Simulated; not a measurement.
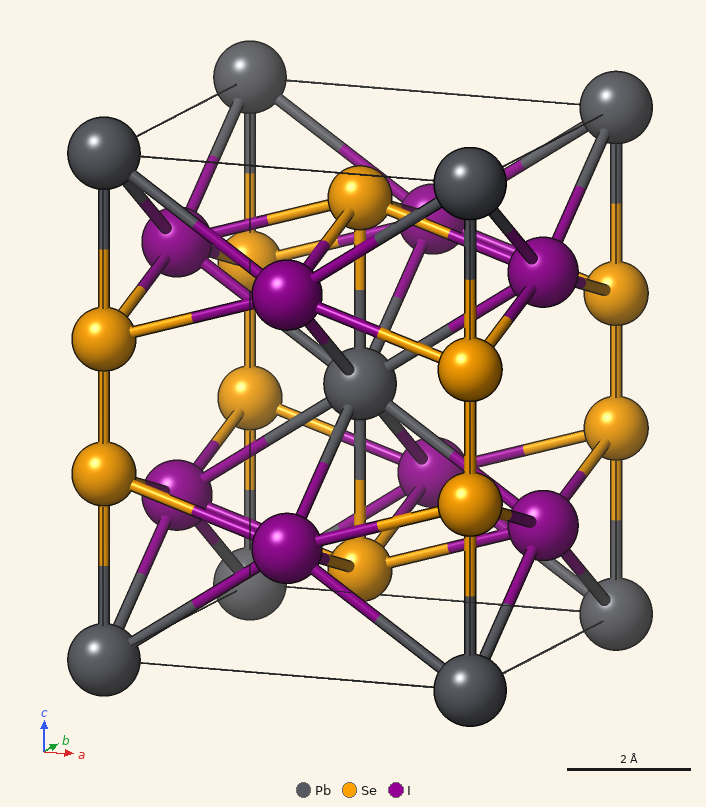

Structure drawing (ball-and-stick), viewed slightly off an axis. Thin lines show the conventional unit cell, with boundary atoms drawn in all their periodic places. Cell: a = 6.42 Å, b = 6.42 Å, c = 8.43 Å, α = 90.00°, β = 90.00°, γ = 90.00°.

Provenance: a structure type filled with these elements by a generator (whether the compound takes this form wasn't checked). Earlier steps of the study, as a rule a relaxation of our own, may have changed the cell and positions, so they can lie some per cent off the listed ones. A calculation with the program used it as input.

Question: Describe the arrangement of the atoms.

Answer: Chemical formula PbSe$_{2}$I$_{2}$. The symmetry is that of I4/mmm (No. 139), on a body-centred tetragonal lattice. Cell content 2 Pb, 4 Se, 4 I; Z = 2. Counting contacts within bonding distance, the coordination numbers are Pb 10, Se 6 and I 8.

Method used: unnamed code, DFT PBE, scalar-relativistic, plane waves, PAW. It ran with a 420 eV plane-wave basis, k-points about 0.17 Å⁻¹ apart, Gaussian smearing of 0.1 eV, no spin polarisation.

Question: How large a gap does the method give, if there is one?

Answer: A metal: bands cross the Fermi level.

Question: What charge does Bader's analysis assign to each element?

Answer: Pb +0.93 e; Se -0.13 e; I -0.33 e.

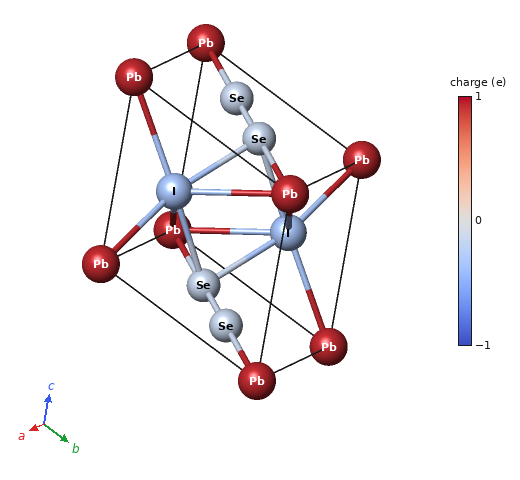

The atoms coloured by those charges. The run's cell of 5 atoms is drawn, so axes and origin can differ from the first picture.

Question: Does the calculation find this structure at rest?

Answer: Yes. All forces vanish to within 0.01 eV/Å. The pressure is 0.0 GPa, close to zero.

Run time: the PBE single point behind this (5 atoms in its input) took 3.8 min of wall time on one thread of Arm Neoverse N1, with a peak memory of 0.94 GiB. The command was `dft run input.yaml --threads 1 --pin off --max-ram 2560MiB --backend cpu --events-out ev --progress --plain --runs-dir out`. The host was shared with other jobs. The program was a development build.
